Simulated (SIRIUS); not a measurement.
```
Li
1.0
     2.15233    2.14788    0.01227
     2.18172   -0.04166   -2.15567
    -0.09184    2.22745   -2.20585
Li
1
Direct
  0.00000 0.00000 0.50000
```

Space group P-1.

The calculation used SIRIUS Kohn-Sham DFT of a periodic cell, PBE, all-electron FP-LAPW in SIRIUS.

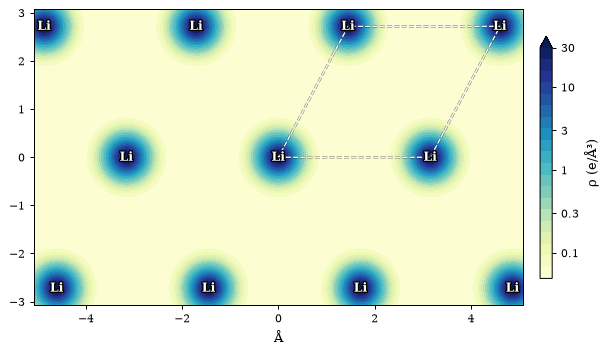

Li. Electron density on the (111) plane of the conventional cell.

The calculation treats all electrons.

Describe what can be read from this map.

The section cuts through Li sites.
Li–Li (3.08 Å): ρ at the midpoint is about 0.05 e/Å³.
Li–Li (3.16 Å): the density is about 0.05 e/Å³ at the midpoint.
Li–Li (3.21 Å): ρ at the midpoint is about 0.05 e/Å³.
Between the atoms the lowest density in this plane is 0.05 e/Å³.

Timing: the PBE single point behind this took 19 s of wall time on one thread of Arm Neoverse V2. The host was shared with other jobs, which can slow a run.
